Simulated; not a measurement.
# Preparing BiBrO (P4/nmm) as a host crystal

Aim: the runs on the perfect crystal BiBrO (P4/nmm) that a defect calculation needs first.

Calculated with an electronic-structure code; plane-wave PAW DFT, PBEsol; single point of the host's primitive cell on a dense mesh, in the first sound run; inputs show where later runs differ.

### 1. Starting point

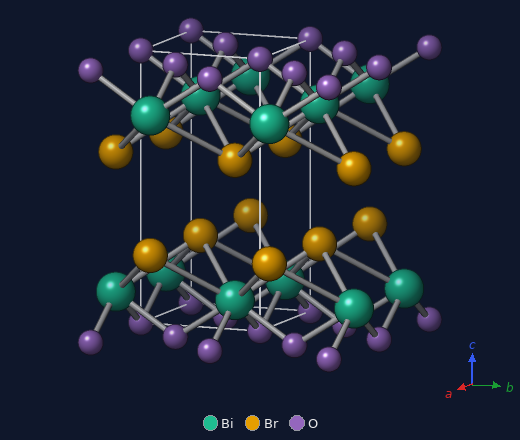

Start, viewed slightly off an axis; bismuth teal, bromine orange, oxygen purple. 2×2×1 cells are drawn. Some periodic images of atoms are drawn too.

### 2. Primitive cell on a dense mesh

A dense mesh gives the host's converged energy, against which the supercell's sampling is tested.

File dense/input.yaml:

```yaml
crystal:
  lattice:
    - [3.9050752115, 0.0, 0.0]
    - [0.0, 3.9050752115, 0.0]
    - [0.0, 0.0, 8.3389977327]
  atoms:
    - { symbol: Bi, position: [0.0, 0.5, 0.849602579] }
    - { symbol: Bi, position: [0.5, 0.0, 0.150397421] }
    - { symbol: Br, position: [0.5, 0.0, 0.6641212579] }
    - { symbol: Br, position: [0.0, 0.5, 0.3358787421] }
    - { symbol: O, position: [0.0, 0.0, 0.0] }
    - { symbol: O, position: [0.5, 0.5, 0.0] }
basis:
  ecutwfc: 340
  xc_grid: 2
hamiltonian:
  xc: pbesol
kpoints:
  mp_grid: { grid: [7, 7, 4] }
scf:
  occupations: { method: fermi_dirac, width: 0.01 }
  max_iter: 80
```

Started as:

```
dft run input.yaml --threads 4 --pin off --max-ram 7536MiB --backend cpu --events-out ev --progress --plain --runs-dir out
```

Numbers of over 12 decimals in the logs are rounded to 6 here.

The program printed:

```text
Warning: basis.ecutwfc = 340 eV is below the records' recommended 420 eV, and the density's cutoff is lower with it unless basis.ecutrho_ratio is high enough to keep the records' density cutoff: compare with a run at a higher cutoff
Engine: dft, x86_64-unknown-linux-gnu
Pseudopotentials: kind: paw
Pseudopotential: Bi, paw, valence charge 15, recommended cutoff 420 eV (normal), Bi.paw
Pseudopotential: Br, paw, valence charge 7, recommended cutoff 420 eV (normal), Br.paw
Pseudopotential: O, paw, valence charge 6, recommended cutoff 420 eV (normal), O.paw
Functional definition: PBEsol
  exchange = pbesol_x
  correlation = pbesol_c
Crystal: 6 atoms, lattice volume = 127.166 Å³
Basis set: ecut = 340 eV, 1789 PW (Γ), exchange–correlation on 48×48×108 points (8 copies of the dense FFT grid, shifted against one another)
Bands: 34, of which v1, the nominal top of the filled ones, is band 28 counted from 1 (27 counted from 0)
Symmetry: 16 space group operations
Space group: P4/nmm (ITA 129), of the structure as read, at distance tolerance 5.0e-5 Å
k-points: 30 of 196
Non-local potential: Bi, projectors of the file, l = 0: 2, l = 1: 2, l = 2: 2, l = 3: 2
Non-local potential: Br, projectors of the file, l = 0: 2, l = 1: 2, l = 2: 2
Non-local potential: O, projectors of the file, l = 0: 2, l = 1: 2, l = 2: 1
PAW form: soft (Blöchl's): semilocal exchange-correlation on the pseudo side does not see the compensation charge
PAW frozen core: Bi, regenerated for the run's functional, and the local potential with it (the file was generated under x = pbe(κ = 0.804, μ = 0.219515), c = pbe(β = 0.066725))
PAW frozen core: Br, regenerated for the run's functional, and the local potential with it (the file was generated under x = pbe(κ = 0.804, μ = 0.219515), c = pbe(β = 0.066725))
PAW frozen core: O, regenerated for the run's functional, and the local potential with it (the file was generated under x = pbe(κ = 0.804, μ = 0.219515), c = pbe(β = 0.066725))
PAW one-centre angular grid: Bi, 590 points (default); XC on 64 Gauss nodes
PAW one-centre angular grid: Br, 110 points (default); XC on 64 Gauss nodes
PAW one-centre angular grid: O, 110 points (default); XC on 64 Gauss nodes
Initial density: superposition of atomic densities (neutral atoms: chi_scale 0, normalization atom), corrected by the library's trained network
Initial wavefunctions: pseudopotential atomic-orbital guess
Functional: x = pbesol(κ = 0.804, μ = 0.123457), c = pbesol(β = 0.046)
SCF iter   1: F=—  HF=-31080.344525 eV  |F-HF|=—  |Δ(HF+E_count)|=         —  Δρ=1.28e-2  dr2=1.58e-1  ethr=1.77e-3  ⟨swp⟩=7.1  Hψ=4766  notcnv=0
preconditioner: auto → Resta (q_TF=auto, 2.380 Å⁻¹)  ε∞=3.3  [insulator: Δε(μ)=2.046 eV  Ē_g=16.378 eV  σ=0.010 eV  W_gap=1.00  n_scr=30 (ndim 8)  ℏωp=24.6 eV  f_vac=0.023  D(μ)=0.00/eV (n_scr^D=0)  ε∞_Penn≈3.3]
SCF iter   2: F=—  HF=-31080.317238 eV  |F-HF|=—  |Δ(HF+E_count)|=   2.73e-2  Δρ=5.87e-3  dr2=6.33e-2  ethr=2.82e-4  ⟨swp⟩=2.0  Hψ=1929  notcnv=0  defer=51
SCF iter   3: F=—  HF=-31080.307852 eV  |F-HF|=—  |Δ(HF+E_count)|=   9.39e-3  Δρ=1.75e-3  dr2=2.31e-3  ethr=1.13e-4  ⟨swp⟩=2.3  Hψ=1467  notcnv=0  defer=21
automatic band count: iteration 3 solves 33 bands in place of 34: the levels show a gap, and the empty bands left out lie too high to hold charge; the band table lists the bands solved (type scf.n_extra_bands for more)
SCF iter   4: F=—  HF=-31080.308014 eV  |F-HF|=—  |Δ(HF+E_count)|=   1.61e-4  Δρ=5.23e-4  dr2=1.76e-4  ethr=4.12e-6  ⟨swp⟩=3.8  Hψ=2153  notcnv=0  defer=22
SCF iter   5: F=—  HF=-31080.308154 eV  |F-HF|=—  |Δ(HF+E_count)|=   1.40e-4  Δρ=1.32e-4  dr2=1.87e-5  ethr=3.15e-7  ⟨swp⟩=2.2  Hψ=1437  notcnv=0  defer=22
SCF iter   6: F=—  HF=-31080.308362 eV  |F-HF|=—  |Δ(HF+E_count)|=   2.08e-4  Δρ=2.25e-5  dr2=5.25e-7  ethr=3.34e-8  ⟨swp⟩=2.1  Hψ=1519  notcnv=0  defer=22
SCF iter   7: F=-31080.308363 eV  HF=-31080.308363 eV  |F-HF|=1.80e-8  |Δ(HF+E_count)|=   5.89e-7  Δρ=3.53e-6  dr2=1.44e-8  ethr=2.27e-10  ⟨swp⟩=3.1  Hψ=2431  notcnv=0
SCF 1 converged in 7 iterations: F = -31080.308363 eV  dr2 = 1.44e-8
  greatest PAW one-centre occupation: 0.991 electrons in one spin orbital (limit 2), on the Bi atom at site 1 (counted from 0), in its partial waves of l = 2
SCF converged after 7 iterations
Free energy (F): -31080.308363 eV
Harris-Foulkes:  -31080.308363 eV  (|F-HF|=1.80e-8)
Internal energy: -31080.308363 eV  (E = F + TS)
E sigma→0 (E₀):  -31080.308363 eV
Fermi energy:    8.150597 eV
--- Per-component energies (eV) ---
  E_band       = -249.918977
  E_kinetic    = 1221.011330
  E_local      = -5799.602571  (includes V_loc(G=0)·N_el)
  E_nonlocal   = 1368.012287
  E_hartree    = 2158.174117
  E_xc         = -972.155606
  E_vxc        = -686.295107  (∫ρ·V_xc dr)
  E_paw        = -25728.453307  (= ΣΔE_a)
  E_vpaw       = -669.399638  (= ΣTr[D̂ρ^β])
  E_aug_tail   = 0.005373  (compensation charges beyond the density's cutoff)
  E_ewald      = -3327.734608
  E_core_change = 0.434621  (= ΣΔE_core)
  E_smearing   = -0.000000  (= −TS)
  E_closure    = -0.000000  (closes the sum)
  Σ components = -31080.308363   (vs F -31080.308363, Δ=0.00e0)
```

Run time: 0.87 s. Hardware: 4 threads of Intel Xeon Platinum 8488C (Sapphire Rapids), shared host; peak memory 0.47 GiB; 2.9 s of CPU time.

### 3. Self-consistent run

This step: plane-wave PAW DFT, PBEsol; single point of the defect-free supercell, a test of its k-points.

System of this step: BiBrO (P4/nmm). The cell holds 48 atoms: 16 Bi, 16 Br and 16 O. Cell: a = 11.045 Å, b = 11.045 Å, c = 8.339 Å, α = 90.0°, β = 90.0°, γ = 90.0°.

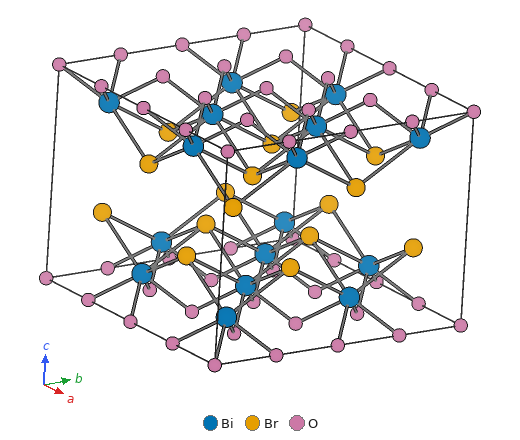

The cell of this step (bismuth blue, bromine orange, oxygen pink). Bonds to atoms that aren't drawn are left out. Some periodic images of atoms are drawn too.

File pristine.sampling/input.yaml:

```yaml
crystal:
  lattice:
    - [7.8101504229, 7.8101504229, 0.0]
    - [-7.8101504229, 7.8101504229, 0.0]
    - [0.0, 0.0, 8.3389977327]
  atoms:
    - { symbol: Bi, position: [0.125, 0.125, 0.849602579] }
    - { symbol: Bi, position: [0.375, 0.375, 0.849602579] }
    - { symbol: Bi, position: [0.125, 0.375, 0.150397421] }
    - { symbol: Bi, position: [0.375, 0.125, 0.150397421] }
    - { symbol: Br, position: [0.125, 0.375, 0.6641212579] }
    - { symbol: Br, position: [0.375, 0.125, 0.6641212579] }
    - { symbol: Br, position: [0.125, 0.125, 0.3358787421] }
    - { symbol: Br, position: [0.375, 0.375, 0.3358787421] }
    - { symbol: O, position: [0.0, 0.0, 0.0] }
    - { symbol: O, position: [0.25, 0.25, 0.0] }
    - { symbol: O, position: [0.0, 0.25, 0.0] }
    - { symbol: O, position: [0.25, 0.0, 0.0] }
    - { symbol: Bi, position: [0.125, 0.625, 0.849602579] }
    - { symbol: Bi, position: [0.375, 0.875, 0.849602579] }
    - { symbol: Bi, position: [0.125, 0.875, 0.150397421] }
    - { symbol: Bi, position: [0.375, 0.625, 0.150397421] }
    - { symbol: Br, position: [0.125, 0.875, 0.6641212579] }
    - { symbol: Br, position: [0.375, 0.625, 0.6641212579] }
    - { symbol: Br, position: [0.125, 0.625, 0.3358787421] }
    - { symbol: Br, position: [0.375, 0.875, 0.3358787421] }
    - { symbol: O, position: [0.0, 0.5, 0.0] }
    - { symbol: O, position: [0.25, 0.75, 0.0] }
    - { symbol: O, position: [0.0, 0.75, 0.0] }
    - { symbol: O, position: [0.25, 0.5, 0.0] }
    - { symbol: Bi, position: [0.625, 0.125, 0.849602579] }
    - { symbol: Bi, position: [0.875, 0.375, 0.849602579] }
    - { symbol: Bi, position: [0.625, 0.375, 0.150397421] }
    - { symbol: Bi, position: [0.875, 0.125, 0.150397421] }
    - { symbol: Br, position: [0.625, 0.375, 0.6641212579] }
    - { symbol: Br, position: [0.875, 0.125, 0.6641212579] }
    - { symbol: Br, position: [0.625, 0.125, 0.3358787421] }
    - { symbol: Br, position: [0.875, 0.375, 0.3358787421] }
    - { symbol: O, position: [0.5, 0.0, 0.0] }
    - { symbol: O, position: [0.75, 0.25, 0.0] }
    - { symbol: O, position: [0.5, 0.25, 0.0] }
    - { symbol: O, position: [0.75, 0.0, 0.0] }
    - { symbol: Bi, position: [0.625, 0.625, 0.849602579] }
    - { symbol: Bi, position: [0.875, 0.875, 0.849602579] }
    - { symbol: Bi, position: [0.625, 0.875, 0.150397421] }
    - { symbol: Bi, position: [0.875, 0.625, 0.150397421] }
    - { symbol: Br, position: [0.625, 0.875, 0.6641212579] }
    - { symbol: Br, position: [0.875, 0.625, 0.6641212579] }
    - { symbol: Br, position: [0.625, 0.625, 0.3358787421] }
    - { symbol: Br, position: [0.875, 0.875, 0.3358787421] }
    - { symbol: O, position: [0.5, 0.5, 0.0] }
    - { symbol: O, position: [0.75, 0.75, 0.0] }
    - { symbol: O, position: [0.5, 0.75, 0.0] }
    - { symbol: O, position: [0.75, 0.5, 0.0] }
basis:
  ecutwfc: 340
  xc_grid: 2
hamiltonian:
  xc: pbesol
kpoints:
  mp_grid: { grid: [1, 1, 1] }
scf:
  occupations: { method: fermi_dirac, width: 0.01 }
  max_iter: 80
```

The program printed:

```text
[...]
Crystal: 48 atoms, lattice volume = 1017.332 Å³
Basis set: ecut = 340 eV, 14461 PW (Γ), exchange–correlation on 144×144×108 points (8 copies of the dense FFT grid, shifted against one another)
Bands: 272, of which v1, the nominal top of the filled ones, is band 224 counted from 1 (223 counted from 0)
Symmetry: 128 space group operations
[...]
k-points: 1
[...]
SCF iter   1: F=—  HF=-248640.957149 eV  |F-HF|=—  |Δ(HF+E_count)|=         —  Δρ=1.07e-2  dr2=7.42e-1  ethr=1.77e-3  ⟨swp⟩=7.0  Hψ=1222  notcnv=0
[...]
SCF iter   7: F=-248640.781127 eV  HF=-248640.781127 eV  |F-HF|=1.83e-7  |Δ(HF+E_count)|=   7.94e-7  Δρ=4.48e-6  dr2=1.69e-7  ethr=2.23e-10  ⟨swp⟩=3.0  Hψ=600  notcnv=0
SCF 1 converged in 7 iterations: F = -248640.781127 eV  dr2 = 1.69e-7
[...]
SCF converged after 7 iterations
Free energy (F): -248640.781127 eV
[...]
Internal energy: -248640.781127 eV  (E = F + TS)
E sigma→0 (E₀):  -248640.781127 eV
Fermi energy:    8.182136 eV
[...]
```

The job ended after 2.1 s (4 threads; peak memory 0.96 GiB; 7.3 s of CPU time).

Numbers from this step:

```
energy over dense mesh : 0.03512 eV/atom
```

### 4. Defect free supercell relaxed from its symmetric sites

This cell, the one that will hold the defects, is built from the relaxed host. Its coarser k-points can move the atoms a little, so it is relaxed from the symmetric sites, as the reference for the test of stability.

This step: plane-wave PAW DFT, PBEsol; relaxation of the defect-free supercell from its symmetric sites.

pristine.symmetric/input.yaml, as its differences from pristine.sampling/input.yaml of step 3:

```diff
@@ -64 +64,12 @@
   max_iter: 80
+output:
+  forces: true
+relax:
+  f_tol: 0.01
+  max_steps: 60
+  escape_saddle: false
+checkpoint:
+  write: "../pristine.symmetric.run"
+  compress: false
+  write_wavefunctions: false
+  write_every: 100000
```

The program printed:

```text
[... repeated set-up lines and file paths are left out, and long positions are rounded to six places ...]
[...]
Crystal: 48 atoms, lattice volume = 1017.332 Å³
Basis set: ecut = 340 eV, 14461 PW (Γ), exchange–correlation on 144×144×108 points (8 copies of the dense FFT grid, shifted against one another)
Bands: 272, of which v1, the nominal top of the filled ones, is band 224 counted from 1 (223 counted from 0)
Symmetry: 128 space group operations
[...]
k-points: 1
[...]
SCF iter   1: F=—  HF=-248640.957148 eV  |F-HF|=—  |Δ(HF+E_count)|=         —  Δρ=1.07e-2  dr2=7.42e-1  ethr=1.77e-3  ⟨swp⟩=7.0  Hψ=1222  notcnv=0
[...]
SCF iter   7: F=-248640.781127 eV  HF=-248640.781127 eV  |F-HF|=1.87e-7  |Δ(HF+E_count)|=   6.61e-7  Δρ=4.65e-6  dr2=1.81e-7  ethr=5.58e-10  ⟨swp⟩=5.0  Hψ=849  notcnv=0
SCF 1 converged in 7 iterations: F = -248640.781127 eV  dr2 = 1.81e-7
[...]
relax step   1: F+E_penalty+E_count = -248640.78112721 eV  Δ(F+E_penalty+E_count) = +0.000e0 eV  max|allowed force component| = 1.408e-1 eV/Å  Δτ_max = 0.0000 Å  (7 SCF iters, dr2 threshold 2.50e-6 eV, accepted)
[... the SCF cycles and remarks between the steps are left out from here to the last step ...]
relax step   2: F+E_penalty+E_count = -248640.78883831 eV  Δ(F+E_penalty+E_count) = -7.711e-3 eV  max|allowed force component| = 1.758e-1 eV/Å  Δτ_max = 0.0345 Å  (6 SCF iters, dr2 threshold 1.24e-6 eV, accepted)
relax step   3: F+E_penalty+E_count = -248640.80538979 eV  Δ(F+E_penalty+E_count) = -1.655e-2 eV  max|allowed force component| = 4.572e-3 eV/Å  Δτ_max = 0.0114 Å  (6 SCF iters, dr2 threshold 1.93e-6 eV, accepted)
iter 1 solved again at ethr=1.31e-10 eV; its pass at ethr=3.10e-3 eV (dr2=5.88e-7 eV) is discarded
[...]
SCF iter   3: F=-248640.805390 eV  HF=-248640.805390 eV  |F-HF|=1.99e-8  |Δ(HF+E_count)|=   1.46e-8  Δρ=1.66e-6  dr2=3.28e-8  ethr=2.23e-11  ⟨swp⟩=4.0  Hψ=737  notcnv=0
SCF 4 converged in 3 iterations: F = -248640.805390 eV  dr2 = 3.28e-8
relax step   4: F+E_penalty+E_count = -248640.80539016 eV  Δ(F+E_penalty+E_count) = -3.729e-7 eV  max|allowed force component| = 4.680e-3 eV/Å  Δτ_max = 0.0000 Å  (3 SCF iters, accepted)
SCF converged after 3 iterations
Free energy (F): -248640.805390 eV
[...]
Internal energy: -248640.805390 eV  (E = F + TS)
E sigma→0 (E₀):  -248640.805390 eV
Fermi energy:    8.170477 eV
[...]
--- Forces (eV/Å), atoms counted from 1 ---
  atom   1  Bi     0.00000000    -0.00000000    -0.00467965
  atom   2  Bi     0.00000000    -0.00000000    -0.00467965
  atom   3  Bi     0.00000000     0.00000000     0.00467965
  atom   4  Bi     0.00000000     0.00000000     0.00467965
  atom   5  Br    -0.00000000     0.00000000    -0.00033754
  atom   6  Br    -0.00000000    -0.00000000    -0.00033754
  atom   7  Br    -0.00000000    -0.00000000     0.00033754
  atom   8  Br    -0.00000000     0.00000000     0.00033754
  atom   9  O      0.00000000    -0.00000000     0.00000000
  atom  10  O      0.00000000    -0.00000000     0.00000000
  atom  11  O      0.00000000    -0.00000000     0.00000000
  atom  12  O      0.00000000    -0.00000000     0.00000000
  atom  13  Bi     0.00000000     0.00000000    -0.00467965
  atom  14  Bi     0.00000000    -0.00000000    -0.00467965
  atom  15  Bi     0.00000000     0.00000000     0.00467965
  atom  16  Bi     0.00000000     0.00000000     0.00467965
  atom  17  Br    -0.00000000    -0.00000000    -0.00033754
  atom  18  Br    -0.00000000    -0.00000000    -0.00033754
  atom  19  Br    -0.00000000    -0.00000000     0.00033754
  atom  20  Br    -0.00000000     0.00000000     0.00033754
  atom  21  O     -0.00000000    -0.00000000    -0.00000000
  atom  22  O      0.00000000    -0.00000000    -0.00000000
  atom  23  O      0.00000000    -0.00000000     0.00000000
  atom  24  O      0.00000000    -0.00000000    -0.00000000
  atom  25  Bi    -0.00000000     0.00000000    -0.00467965
  atom  26  Bi     0.00000000    -0.00000000    -0.00467965
  atom  27  Bi     0.00000000     0.00000000     0.00467965
  atom  28  Bi     0.00000000     0.00000000     0.00467965
  atom  29  Br    -0.00000000     0.00000000    -0.00033754
  atom  30  Br    -0.00000000     0.00000000    -0.00033754
  atom  31  Br    -0.00000000    -0.00000000     0.00033754
  atom  32  Br    -0.00000000    -0.00000000     0.00033754
  atom  33  O      0.00000000    -0.00000000    -0.00000000
  atom  34  O      0.00000000    -0.00000000    -0.00000000
  atom  35  O      0.00000000    -0.00000000     0.00000000
  atom  36  O      0.00000000    -0.00000000     0.00000000
  atom  37  Bi     0.00000000     0.00000000    -0.00467965
  atom  38  Bi     0.00000000     0.00000000    -0.00467965
  atom  39  Bi     0.00000000     0.00000000     0.00467965
  atom  40  Bi     0.00000000     0.00000000     0.00467965
  atom  41  Br    -0.00000000    -0.00000000    -0.00033754
  atom  42  Br    -0.00000000    -0.00000000    -0.00033754
  atom  43  Br    -0.00000000    -0.00000000     0.00033754
  atom  44  Br    -0.00000000     0.00000000     0.00033754
  atom  45  O     -0.00000000    -0.00000000    -0.00000000
  atom  46  O      0.00000000    -0.00000000    -0.00000000
  atom  47  O      0.00000000    -0.00000000    -0.00000000
  atom  48  O      0.00000000    -0.00000000    -0.00000000
  max |Σ_I F_I| component: 1.57e-18 eV/Å
--- Relaxed structure (4 steps of the walk, 4 accepted, 0 SCFs on fresh bases) ---
  F+E_penalty+E_count = -248640.80539016 eV   max|allowed force component| = 4.680e-3 eV/Å
  atoms:
    - { symbol: Bi, position: [0.125, 0.125, 0.850139] }
    - { symbol: Bi, position: [0.375000, 0.375000, 0.850139] }
    - { symbol: Bi, position: [0.125, 0.375, 0.149861] }
    - { symbol: Bi, position: [0.375, 0.125, 0.149861] }
    - { symbol: Br, position: [0.125, 0.375, 0.661350] }
    - { symbol: Br, position: [0.375, 0.125, 0.661350] }
    - { symbol: Br, position: [0.125, 0.125, 0.338650] }
    - { symbol: Br, position: [0.375000, 0.375000, 0.338650] }
    - { symbol: O, position: [0, 0, 0] }
    - { symbol: O, position: [0.25, 0.25, 0] }
    - { symbol: O, position: [0.0, 0.25, 0] }
    - { symbol: O, position: [0.25, 0.0, 0] }
    - { symbol: Bi, position: [0.125, 0.625, 0.850139] }
    - { symbol: Bi, position: [0.375, 0.875, 0.850139] }
    - { symbol: Bi, position: [0.125000, 0.875, 0.149861] }
    - { symbol: Bi, position: [0.375, 0.625, 0.149861] }
    - { symbol: Br, position: [0.125000, 0.875, 0.661350] }
    - { symbol: Br, position: [0.375, 0.625, 0.661350] }
    - { symbol: Br, position: [0.125, 0.625, 0.338650] }
    - { symbol: Br, position: [0.375, 0.875, 0.338650] }
    - { symbol: O, position: [0.0, 0.5, 0] }
    - { symbol: O, position: [0.25, 0.75, 0] }
    - { symbol: O, position: [0.0, 0.750000, 0] }
    - { symbol: O, position: [0.250000, 0.500000, 0] }
    - { symbol: Bi, position: [0.625, 0.125, 0.850139] }
    - { symbol: Bi, position: [0.875, 0.375, 0.850139] }
    - { symbol: Bi, position: [0.625, 0.375, 0.149861] }
    - { symbol: Bi, position: [0.875, 0.125000, 0.149861] }
    - { symbol: Br, position: [0.625, 0.375, 0.661350] }
    - { symbol: Br, position: [0.875, 0.125000, 0.661350] }
    - { symbol: Br, position: [0.625, 0.125, 0.338650] }
    - { symbol: Br, position: [0.875, 0.375, 0.338650] }
    - { symbol: O, position: [0.5, 0.0, 0] }
    - { symbol: O, position: [0.75, 0.25, 0] }
    - { symbol: O, position: [0.500000, 0.250000, 0] }
    - { symbol: O, position: [0.750000, 0.0, 0] }
    - { symbol: Bi, position: [0.625, 0.625, 0.850139] }
    - { symbol: Bi, position: [0.875, 0.875, 0.850139] }
    - { symbol: Bi, position: [0.625000, 0.875000, 0.149861] }
    - { symbol: Bi, position: [0.875000, 0.625000, 0.149861] }
    - { symbol: Br, position: [0.625000, 0.875000, 0.661350] }
    - { symbol: Br, position: [0.875000, 0.625000, 0.661350] }
    - { symbol: Br, position: [0.625, 0.625, 0.338650] }
    - { symbol: Br, position: [0.875, 0.875, 0.338650] }
    - { symbol: O, position: [0.5, 0.5, 0] }
    - { symbol: O, position: [0.750000, 0.750000, 0] }
    - { symbol: O, position: [0.5, 0.75, 0] }
    - { symbol: O, position: [0.75, 0.5, 0] }
```

The job ended after 7.7 s (4 threads; peak memory 0.99 GiB; 27 s of CPU time).

Step by step:

| step | energy less that of the first step (eV) | largest force component (eV/Å) |
| --- | --- | --- |
| 1 | 0.0000 | 0.1408 |
| 2 | -0.0077 | 0.1758 |
| 3 | -0.0243 | 0.0046 |
| 4 | -0.0243 | 0.0047 |

Forces are held to the 128 operations that the run works with; a distortion that breaks them can't arise in this run.

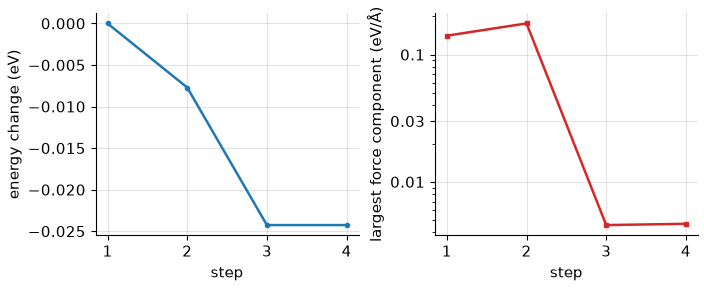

Energy and largest force along the relaxation.

The atoms that moved most (Å):

| atom | dx | dy | dz | length |
| --- | --- | --- | --- | --- |
| Br18 | 0.000 | 0.000 | -0.023 | 0.023 |
| Br41 | 0.000 | 0.000 | -0.023 | 0.023 |
| Br5 | 0.000 | 0.000 | -0.023 | 0.023 |
| Br6 | 0.000 | 0.000 | -0.023 | 0.023 |
| Br29 | 0.000 | 0.000 | -0.023 | 0.023 |
| Br17 | 0.000 | 0.000 | -0.023 | 0.023 |
| Br30 | 0.000 | 0.000 | -0.023 | 0.023 |
| Br42 | 0.000 | 0.000 | -0.023 | 0.023 |

The relaxation ends 0.5 meV an atom lower, with a largest force component of 0.0047 eV/Å.

[end of part 1 of 2]

[Logs are printed without paths, hosts, clocks, repeated set-up lines and the standing remarks that a program may print on its own settings, such as how far it seeks lower states.]

[Hosts, paths, dates, database ids (printed as entryN), source tags and the programs' standing remarks are cut or masked in the printed files.]

[Runs of the host that timed out are not shown.]

[For some hosts the program warned that the k-mesh of the response run may be too coarse for force constants and the static dielectric constant; such warnings are not always shown.]

[The program warned that the k-mesh of a response run behind this text may be too coarse: force constants, and the static dielectric constant and all else formed from them, are not shown converged.]
